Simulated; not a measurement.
# Sr₃Ta₂ZnO₉ seen along its three axes

Sr₃Ta₂ZnO₉ in the trigonal space group P3̄m1; a = 5.649 Å and c = 6.960 Å. The picture shows the structure after relaxing cell and atoms with PBEsol.

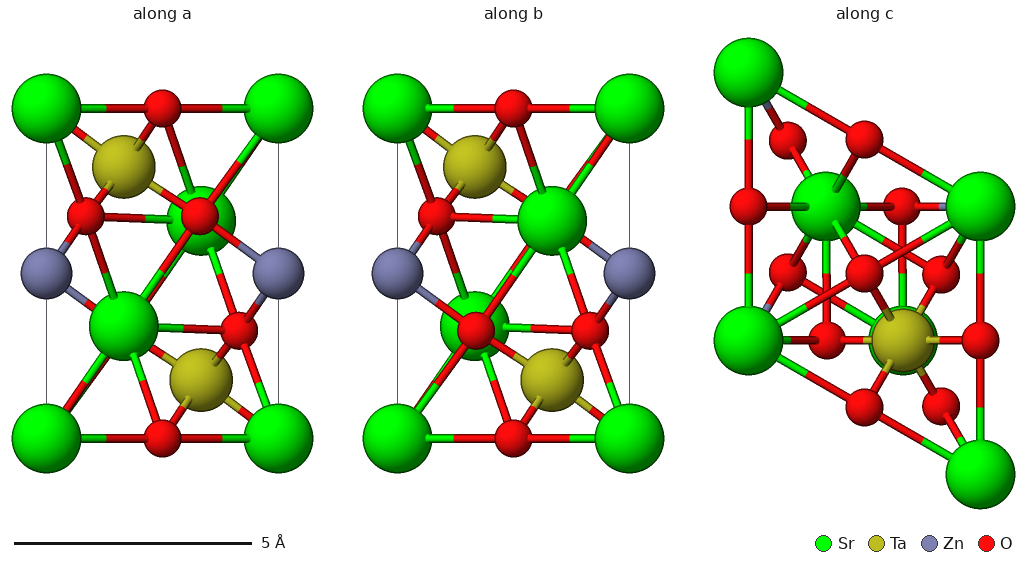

Down c the outline of the cell is a rhombus with angles of 60° and 120°, 5.65 Å on a side. The other two views show the cell's height c = 6.96 Å.

Atoms that lie behind one another merge in such a view: the 32 balls drawn show at 16 places down a, 16 places down b and 17 places down c.

The structure is taken as given: this run doesn't tell whether it is the form that the compound takes at room conditions.

Measured cost: 2.8 min on 1 thread of Arm Neoverse V2, shared host (cell relaxation, PBEsol, Sr3Ta2ZnO9, 15 atoms, k-mesh 6×6×4, cutoff 420 eV).
